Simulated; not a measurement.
# LaAlS3: a trial structure relaxed, part 3 of 3

The task: take a trial cell of LaAlS3 to zero force and stress.

DFT PBE, scalar-relativistic, plane waves, PAW. Earlier steps stand in the parts before.

**4. Relaxation on the finer mesh**

The end of the coarse run is made exact in the group found at a tolerance of 0.06 Å and reduced to its primitive cell.

Contents of input.yaml:

```yaml
crystal:
  lattice:
    - [5.5180813026, 0.0, 0.0]
    - [0.0, 5.5180813026, 0.0]
    - [0.0, 0.0, 5.5180813026]
  atoms:
    - { symbol: La, position: [0.5, 0.5, 0.5] }
    - { symbol: Al, position: [0.0, 0.0, 0.0] }
    - { symbol: S, position: [0.5, 0.0, 0.5] }
    - { symbol: S, position: [0.0, 0.5, 0.5] }
    - { symbol: S, position: [0.5, 0.5, 0.0] }
basis:
  ecutwfc: 420
kpoints:
  mp_grid: { grid: [8, 8, 8] }
hamiltonian:
  xc: pbe
scf:
  occupations: { method: gaussian, width: 0.1 }
output:
  forces: true
  stress: true
  eigenvalues: true
  write_density: true
  write_potential: true
  elf: true
  volumetric_format: npy
relax:
  adjacent_minimum: "off"
  f_tol: 0.01
  max_steps: 80
  cell: { stress_tol: 0.05 }
```

Run with:

```sh
> dft run input.yaml --threads 1 --pin off --max-ram 2048MiB --backend cpu --events-out ev --progress --plain --runs-dir out
```

The program printed:

```text
Warning: RAYON_NUM_THREADS=1 ignored (pool sized by the plan → 1); use --threads N
Engine: dft, aarch64-unknown-linux-gnu
Pseudopotentials: kind: paw
Pseudopotential: La, paw, valence charge 11, recommended cutoff 420 eV (normal), La.paw
Pseudopotential: Al, paw, valence charge 3, recommended cutoff 420 eV (normal), Al.paw
Pseudopotential: S, paw, valence charge 6, recommended cutoff 420 eV (normal), S.paw
Functional definition: PBE
  parameter kappa = 0.804
  parameter beta = 0.06672455060314922
  exchange = pbe_x(kappa = kappa, mu = beta*pi^2/3)
  correlation = pbe_c(beta = beta)
Crystal: 5 atoms, lattice volume = 168.021 Å³
Basis set: ecut = 420 eV, 3287 PW (Γ), exchange–correlation on 80×80×80 points (8 copies of the dense FFT grid, shifted against one another)
Bands: 21, of which v1, the nominal top of the filled ones, is band 16 counted from 1 (15 counted from 0)
Symmetry: 48 space group operations
Space group: Pm-3m (ITA 221), of the structure as read, at distance tolerance 5.5e-5 Å
k-points: 35 of 512
Non-local potential: La, projectors of the file, l = 0: 3, l = 1: 2, l = 2: 2, l = 3: 3
Non-local potential: Al, projectors of the file, l = 0: 2, l = 1: 2, l = 2: 1
Non-local potential: S, projectors of the file, l = 0: 2, l = 1: 2, l = 2: 2
PAW form: soft (Blöchl's): semilocal exchange-correlation on the pseudo side does not see the compensation charge
PAW one-centre angular grid: La, 590 points (default); XC on 64 Gauss nodes
PAW one-centre angular grid: Al, 110 points (default); XC on 64 Gauss nodes
PAW one-centre angular grid: S, 110 points (default); XC on 64 Gauss nodes
Initial density: superposition of atomic densities (neutral atoms: chi_scale 0, normalization atom), corrected by the library's trained network
Initial wavefunctions: pseudopotential atomic-orbital guess
Functional: x = pbe(κ = 0.804, μ = 0.2195149727645171), c = pbe(β = 0.06672455060314922)
SCF iter   1: F=—  HF=-9495.079804 eV  |F-HF|=—  |Δ(HF+E_count)|=         —  Δρ=5.42e-3  dr2=1.95e-1  ethr=1.77e-3  ⟨swp⟩=5.5  Hψ=3372  notcnv=0
preconditioner: auto → Kerker (q_TF=auto, 2.069 Å⁻¹)  [metal: Δε(μ)=0.009 eV  Ē_g=8.369 eV  σ=0.100 eV  W_gap=0.05  n_scr=26 (ndim 8)  ℏωp=15.7 eV  f_vac=0.008  D(μ)=8.92/eV (n_scr^D=80)]
SCF iter   2: F=—  HF=-9495.043080 eV  |F-HF|=—  |Δ(HF+E_count)|=   3.67e-2  Δρ=3.38e-3  dr2=9.44e-2  ethr=6.08e-4  ⟨swp⟩=1.1  Hψ=1019  notcnv=0
SCF iter   3: F=—  HF=-9495.015519 eV  |F-HF|=—  |Δ(HF+E_count)|=   2.76e-2  Δρ=1.19e-3  dr2=8.70e-3  ethr=2.95e-4  ⟨swp⟩=3.1  Hψ=1274  notcnv=0
SCF iter   4: F=—  HF=-9495.013580 eV  |F-HF|=—  |Δ(HF+E_count)|=   1.94e-3  Δρ=3.76e-4  dr2=5.43e-4  ethr=2.72e-5  ⟨swp⟩=2.0  Hψ=1435  notcnv=0
SCF iter   5: F=—  HF=-9495.013726 eV  |F-HF|=—  |Δ(HF+E_count)|=   1.46e-4  Δρ=1.25e-4  dr2=3.13e-5  ethr=1.70e-6  ⟨swp⟩=2.0  Hψ=1182  notcnv=0
SCF iter   6: F=—  HF=-9495.014110 eV  |F-HF|=—  |Δ(HF+E_count)|=   3.84e-4  Δρ=3.01e-5  dr2=3.13e-6  ethr=9.78e-8  ⟨swp⟩=2.1  Hψ=1138  notcnv=0
SCF iter   7: F=—  HF=-9495.014113 eV  |F-HF|=—  |Δ(HF+E_count)|=   2.98e-6  Δρ=1.11e-5  dr2=3.04e-7  ethr=9.79e-9  ⟨swp⟩=2.1  Hψ=1079  notcnv=0
SCF iter   8: F=-9495.014113 eV  HF=-9495.014113 eV  |F-HF|=4.51e-8  |Δ(HF+E_count)|=   3.18e-7  Δρ=2.85e-6  dr2=2.72e-8  ethr=3.13e-10  ⟨swp⟩=11.3  Hψ=5456  notcnv=0
SCF 1 converged in 8 iterations: F = -9495.014113 eV  dr2 = 2.72e-8
relax step   1: F+E_penalty+E_count = -9495.01411347 eV  Δ(F+E_penalty+E_count) = +0.000e0 eV  max|allowed force component| = 7.488e-30 eV/Å  Δτ_max = 0.0000 Å  P = +0.495 GPa  Ω = 168.021 Å³  (8 SCF iters, dr2 threshold 1.00e-7 eV, accepted)
Crystal: 5 atoms, lattice volume = 170.117 Å³
Initial density: handed on by an earlier stage of this run
Initial wavefunctions: those handed on with the density
iter 1 solved again at ethr=5.19e-6 eV; its pass at ethr=3.10e-3 eV (dr2=1.66e-3 eV) is discarded
SCF iter   1: F=—  HF=-9495.018349 eV  |F-HF|=—  |Δ(HF+E_count)|=         —  Δρ=4.51e-4  dr2=1.52e-3  ethr=5.19e-6  ⟨swp⟩=2.1  Hψ=5173  notcnv=0
preconditioner: auto → Kerker (q_TF=auto, 2.065 Å⁻¹)  [metal: Δε(μ)=0.007 eV  Ē_g=8.520 eV  σ=0.100 eV  W_gap=0.04  n_scr=26 (ndim 8)  ℏωp=15.6 eV  f_vac=0.005  D(μ)=10.02/eV (n_scr^D=92)]
SCF iter   2: F=—  HF=-9495.018059 eV  |F-HF|=—  |Δ(HF+E_count)|=   2.90e-4  Δρ=2.81e-4  dr2=4.30e-4  ethr=4.75e-6  ⟨swp⟩=1.8  Hψ=924  notcnv=0
SCF iter   3: F=—  HF=-9495.018318 eV  |F-HF|=—  |Δ(HF+E_count)|=   2.59e-4  Δρ=1.15e-4  dr2=7.77e-5  ethr=1.34e-6  ⟨swp⟩=2.1  Hψ=1016  notcnv=0
SCF iter   4: F=—  HF=-9495.018303 eV  |F-HF|=—  |Δ(HF+E_count)|=   1.45e-5  Δρ=3.25e-5  dr2=4.99e-6  ethr=2.43e-7  ⟨swp⟩=2.8  Hψ=1078  notcnv=0
iter 5 did not close the SCF: its close was put off for the readings that it lacked (scf_convergence_deferred on its scf_iter line)
SCF iter   5: F=-9495.018306 eV  HF=-9495.018305 eV  |F-HF|=2.77e-7  |Δ(HF+E_count)|=   2.27e-6  Δρ=8.52e-6  dr2=2.04e-7  ethr=1.56e-8  ⟨swp⟩=2.0  Hψ=1036  notcnv=0
SCF iter   6: F=-9495.018306 eV  HF=-9495.018306 eV  |F-HF|=2.47e-8  |Δ(HF+E_count)|=   3.29e-7  Δρ=2.14e-6  dr2=9.10e-9  ethr=6.39e-10  ⟨swp⟩=8.9  Hψ=6152  notcnv=0
SCF 2 converged in 6 iterations: F = -9495.018306 eV  dr2 = 9.10e-9
relax step   2: F+E_penalty+E_count = -9495.01830567 eV  Δ(F+E_penalty+E_count) = -4.192e-3 eV  max|allowed force component| = 1.847e-30 eV/Å  Δτ_max = 0.0000 Å  P = +0.153 GPa  Ω = 170.117 Å³  energy of the carried Pulay correction = -3.372e-5 eV  (6 SCF iters, dr2 threshold 5.00e-7 eV, accepted)
Crystal: 5 atoms, lattice volume = 171.073 Å³
Basis set: ecut = 420 eV, 3407 PW (Γ), exchange–correlation on 80×80×80 points (8 copies of the dense FFT grid, shifted against one another)
iter 1 solved again at ethr=1.09e-6 eV; its pass at ethr=3.10e-3 eV (dr2=3.50e-4 eV) is discarded
SCF iter   1: F=—  HF=-9495.018470 eV  |F-HF|=—  |Δ(HF+E_count)|=         —  Δρ=2.08e-4  dr2=3.24e-4  ethr=1.09e-6  ⟨swp⟩=2.0  Hψ=5075  notcnv=0
preconditioner: auto → Kerker (q_TF=auto, 2.063 Å⁻¹)  [metal: Δε(μ)=0.002 eV  Ē_g=8.508 eV  σ=0.100 eV  W_gap=0.01  n_scr=26 (ndim 8)  ℏωp=15.5 eV  f_vac=0.005  D(μ)=10.09/eV (n_scr^D=92)]
SCF iter   2: F=—  HF=-9495.018409 eV  |F-HF|=—  |Δ(HF+E_count)|=   6.11e-5  Δρ=1.25e-4  dr2=8.82e-5  ethr=1.01e-6  ⟨swp⟩=2.0  Hψ=954  notcnv=0
SCF iter   3: F=—  HF=-9495.018753 eV  |F-HF|=—  |Δ(HF+E_count)|=   3.45e-4  Δρ=5.43e-5  dr2=1.65e-5  ethr=2.76e-7  ⟨swp⟩=2.1  Hψ=1014  notcnv=0
SCF iter   4: F=—  HF=-9495.018749 eV  |F-HF|=—  |Δ(HF+E_count)|=   3.70e-6  Δρ=1.50e-5  dr2=1.06e-6  ethr=5.15e-8  ⟨swp⟩=2.7  Hψ=1076  notcnv=0
iter 5 did not close the SCF: its close was put off for the readings that it lacked (scf_convergence_deferred on its scf_iter line)
SCF iter   5: F=-9495.018750 eV  HF=-9495.018750 eV  |F-HF|=5.05e-8  |Δ(HF+E_count)|=   4.68e-7  Δρ=3.98e-6  dr2=4.78e-8  ethr=3.31e-9  ⟨swp⟩=2.0  Hψ=1036  notcnv=0
SCF iter   6: F=-9495.018750 eV  HF=-9495.018750 eV  |F-HF|=4.51e-9  |Δ(HF+E_count)|=   6.59e-8  Δρ=9.83e-7  dr2=1.98e-9  ethr=1.49e-10  ⟨swp⟩=7.2  Hψ=5369  notcnv=0
SCF 3 converged in 6 iterations: F = -9495.018750 eV  dr2 = 1.98e-9
relax step   3: F+E_penalty+E_count = -9495.01875001 eV  Δ(F+E_penalty+E_count) = -4.443e-4 eV  max|allowed force component| = 7.509e-30 eV/Å  Δτ_max = 0.0000 Å  P = +0.001 GPa  Ω = 171.073 Å³  energy of the carried Pulay correction = -4.897e-5 eV  (6 SCF iters, dr2 threshold 5.87e-8 eV, accepted)
Initial wavefunctions: pseudopotential atomic-orbital guess (no wavefunctions were taken with the density)
iter 1 solved again at ethr=9.74e-8 eV; its pass at ethr=3.10e-3 eV (dr2=3.12e-5 eV) is discarded
SCF iter   1: F=—  HF=-9495.018434 eV  |F-HF|=—  |Δ(HF+E_count)|=         —  Δρ=4.35e-6  dr2=1.12e-8  ethr=9.74e-8  ⟨swp⟩=3.5  Hψ=5539  notcnv=0
preconditioner: auto → Kerker (q_TF=auto, 2.063 Å⁻¹)  [metal: Δε(μ)=0.005 eV  Ē_g=8.509 eV  σ=0.100 eV  W_gap=0.03  n_scr=26 (ndim 8)  ℏωp=15.5 eV  f_vac=0.005  D(μ)=10.12/eV (n_scr^D=92)]
SCF iter   2: F=—  HF=-9495.018798 eV  |F-HF|=—  |Δ(HF+E_count)|=   3.64e-4  Δρ=2.52e-6  dr2=3.19e-9  ethr=3.49e-11  ⟨swp⟩=3.3  Hψ=1732  notcnv=0
SCF iter   3: F=—  HF=-9495.018798 eV  |F-HF|=—  |Δ(HF+E_count)|=   7.28e-8  Δρ=1.31e-6  dr2=8.75e-10  ethr=9.97e-12  ⟨swp⟩=2.3  Hψ=1151  notcnv=0
SCF iter   4: F=—  HF=-9495.018798 eV  |F-HF|=—  |Δ(HF+E_count)|=   2.59e-8  Δρ=3.12e-7  dr2=2.09e-10  ethr=2.73e-12  ⟨swp⟩=2.0  Hψ=1296  notcnv=0
iter 5 did not close the SCF: its close was put off for the readings that it lacked (scf_convergence_deferred on its scf_iter line)
SCF iter   5: F=-9495.018798 eV  HF=-9495.018798 eV  |F-HF|=3.46e-11  |Δ(HF+E_count)|=  5.20e-10  Δρ=1.01e-7  dr2=3.52e-11  ethr=1.00e-12  ⟨swp⟩=2.3  Hψ=988  notcnv=0
SCF iter   6: F=-9495.018798 eV  HF=-9495.018798 eV  |F-HF|=0.00e0  |Δ(HF+E_count)|=  4.91e-11  Δρ=2.04e-8  dr2=1.38e-12  ethr=1.00e-12  ⟨swp⟩=6.3  Hψ=3912  notcnv=0
SCF 4 converged in 6 iterations: F = -9495.018798 eV  dr2 = 1.38e-12
relax step   4: F+E_penalty+E_count = -9495.01879831 eV  Δ(F+E_penalty+E_count) = -4.830e-5 eV  max|allowed force component| = 1.019e-29 eV/Å  Δτ_max = 0.0000 Å  P = +0.001 GPa  Ω = 171.073 Å³  stress off target by 1.31e-3 GPa  SCF on the basis re-selected at this cell (its energy is not comparable with the rows above)  (6 SCF iters)
basis re-selected at this cell: Δ(F+E_penalty+E_count) = -4.830e-5 eV, ΔP = +0.000 GPa vs the last step (what re-selecting the basis moved, of the pressure what is left beyond the Pulay correction that the steps carried, after the strain that the cell walked since its last selection, with what the two solves' SCF thresholds leave and, on support functions, any second-order correction that the steps lacked; it is no measure of the basis error at this ecutwfc). This SCF's stress stands 1.31e-3 GPa from its target on what of the cell is left free (relax.cell.stress_tol is 5.00e-2 GPa) and its largest allowed force component is 1.02e-29 eV/Å (relax.f_tol is 1.00e-2 eV/Å): within both
SCF converged after 6 iterations
Free energy (F): -9495.018798 eV
Harris-Foulkes:  -9495.018798 eV  (|F-HF|=0.00e0)
Internal energy: -9494.968220 eV  (E = F + TS)
E sigma→0 (E₀):  -9494.993509 eV
Entropy (-TS):   -0.050578 eV (-10.116 meV/atom)
Fermi energy:    2.338735 eV
--- Per-component energies (eV) ---
  E_band       = -155.451735
  E_kinetic    = 522.590166
  E_local      = -1290.291050  (includes V_loc(G=0)·N_el)
  E_nonlocal   = 194.815791
  E_hartree    = 464.248074
  E_xc         = -462.896122
  E_vxc        = -428.319229  (∫ρ·V_xc dr)
  E_paw        = -7684.924396  (= ΣΔE_a)
  E_vpaw       = -82.743597  (= ΣTr[D̂ρ^β])
  E_aug_tail   = 0.000003  (compensation charges beyond the density's cutoff)
  E_ewald      = -1238.510686
  E_smearing   = -0.050578  (= −TS)
  E_closure    = 0.000000  (closes the sum)
  Σ components = -9495.018798   (vs F -9495.018798, Δ=0.00e0)
--- Forces (eV/Å), atoms counted from 1 ---
  atom   1  La     0.00000000    -0.00000000     0.00000000
  atom   2  Al     0.00000000     0.00000000     0.00000000
  atom   3  S      0.00000000     0.00000000     0.00000000
  atom   4  S      0.00000000    -0.00000000    -0.00000000
  atom   5  S     -0.00000000     0.00000000    -0.00000000
  max |Σ_I F_I| component: 1.48e-29 eV/Å
--- Stress (GPa, compression-positive) ---
        0.001307      -0.000000       0.000000
       -0.000000       0.001307      -0.000000
        0.000000      -0.000000       0.001307
  P = ⅓ Tr σ = 0.0013 GPa (0.013 kbar)
--- Band table (eV; the first three rows and the last of 35) ---
  k-point 0: bands = ["-28.0765", "-12.0522", "-12.0522", "-12.0522", "-8.5347", "-8.2652", "-8.2652", "-0.0777", "1.2875", "1.2875", "1.2875", "1.9976", "1.9976", "1.9976", "2.4263", "2.4263", "2.4263", "5.7684", "5.7684", "5.7684", "6.3822"]
  k-point 1: bands = ["-28.0762", "-12.1038", "-12.0517", "-12.0517", "-8.4957", "-8.2642", "-8.1758", "-0.1654", "1.2935", "1.2935", "1.3515", "1.9436", "1.9436", "1.9669", "2.1543", "2.4136", "2.4136", "5.7848", "5.9129", "5.9129", "6.1206"]
  k-point 2: bands = ["-28.0756", "-12.2191", "-12.0504", "-12.0504", "-8.4551", "-8.2619", "-7.9040", "-0.3370", "1.0822", "1.3064", "1.3064", "1.8182", "1.8182", "1.8953", "1.9923", "2.3971", "2.3971", "5.6001", "5.8261", "6.0475", "6.0475"]
  k-point 34: bands = ["-28.0711", "-12.3553", "-12.3553", "-12.3553", "-7.4502", "-7.4502", "-7.4502", "-0.0334", "0.2094", "0.2467", "0.2467", "0.2467", "0.3159", "0.3159", "2.7511", "2.7511", "2.7511", "6.2566", "6.2566", "6.2566", "6.5570"]
--- Relaxed structure (3 steps of the walk, 3 accepted, 1 SCFs on fresh bases) ---
  F+E_penalty+E_count = -9495.01879831 eV   max|allowed force component| = 1.019e-29 eV/Å   (the final SCF, on the basis selected at the relaxed cell)
  cell:  # Å, volume = 171.0731 Å³
    - [5.551290073957067, -1.0592614694129797e-33, 1.925929944387236e-34]
    - [-1.0592614694129797e-33, 5.551290073957067, 3.209883240645393e-35]
    - [-3.2098832406453932e-34, 3.209883240645393e-35, 5.551290073957067]
  atoms:
    - { symbol: La, position: [0.5, 0.5, 0.5] }
    - { symbol: Al, position: [1.9487043170450133e-35, 2.0268706282798993e-36, -1.7451083436177123e-36] }
    - { symbol: S, position: [0.5, -1.1088709266852697e-36, 0.5] }
    - { symbol: S, position: [-5.235325030865721e-36, 0.5, 0.5] }
    - { symbol: S, position: [0.5, 0.5, 7.271284765159383e-38] }
```

It took 30 s on 1 thread of Arm Neoverse V2, shared host; peak memory 0.46 GiB.

Relaxation path:

```csv
step,E - E(step 1) (eV/cell),largest force component (eV/Å),pressure (GPa),volume (Å³)
1,0.0000,0.0000,0.49,168.02
2,-0.0042,0.0000,0.15,170.12
3,-0.0046,0.0000,0.00,171.07
4,-0.0047,0.0000,0.00,171.07
```

Step 1 is the start. Step 4 repeats the geometry before it on a plane-wave basis chosen anew for that cell, so its energy need not be comparable with the rows above.

|  | before | after | change |
| --- | --- | --- | --- |
| a (Å) | 5.518 | 5.551 | +0.6 % |
| b (Å) | 5.518 | 5.551 | +0.6 % |
| c (Å) | 5.518 | 5.551 | +0.6 % |
| volume (Å³/atom) | 33.60 | 34.21 | +1.8 % |
| shortest distance (Å) | 2.759 | 2.776 | +0.6 % |
| space group (0.01 Å) | Pm-3m | Pm-3m | same |

Forces and stress were held to the start's 48 operations: a distortion of lower symmetry was not tested.

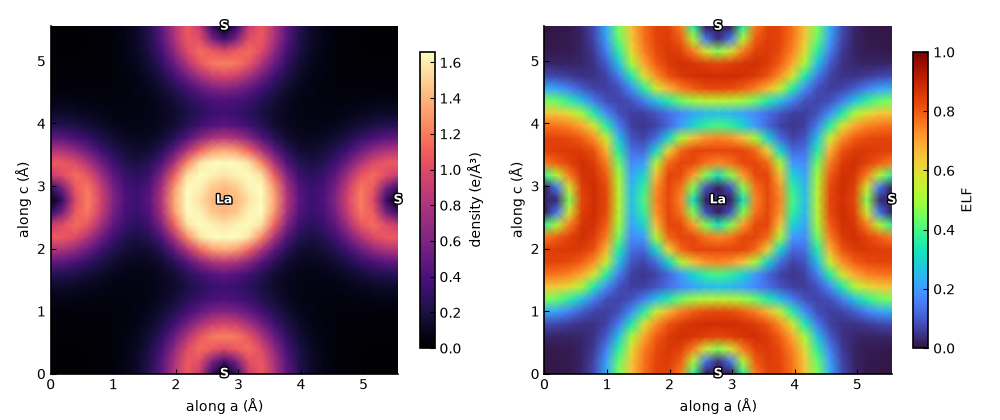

Density (left) and ELF (right) in a lattice plane of the grid's cell (edges 5.55 and 5.55 Å, at 0.500 of the third edge), which holds La and S. Only atoms in the plane are labelled. Both are smooth fields of the valence electrons: close to the nuclei they are not physical.

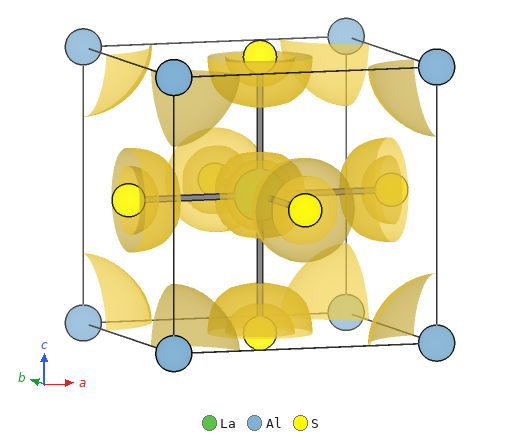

Surface of ELF = 0.82, drawn in one cell.

The highest ELF values outside the cores: 0.98 in the shell around Al, 1.0 Å from Al; 0.88 in the shell around S, 0.8 Å from S.

**5. Results**

What follows sums up all 3 parts. Changes of volume or cell count from the first structure of part 1.

| quantity | value |
| --- | --- |
| symmetry at the end (tolerance 0.05 Å) | space group Pm-3m (No. 221) |
| conventional cell | a = 5.551 Å, b = 5.551 Å, c = 5.551 Å, α = 90.00°, β = 90.00°, γ = 90.00° |
| volume | 34.21 Å³/atom |
| energy over the elements | -0.24 eV/atom |
| gap on the mesh | none (metal) |

What this shows: The space group Pm-3m (No. 221) is kept, and the volume per atom grows by 54.8 % from the first guess. It lies below the elements, which doesn't yet make it stable: competing phases were not computed in this session. No finished test with a distortion of lower symmetry is shown, so the end may be a saddle point. Spin-orbit coupling is left out for La.
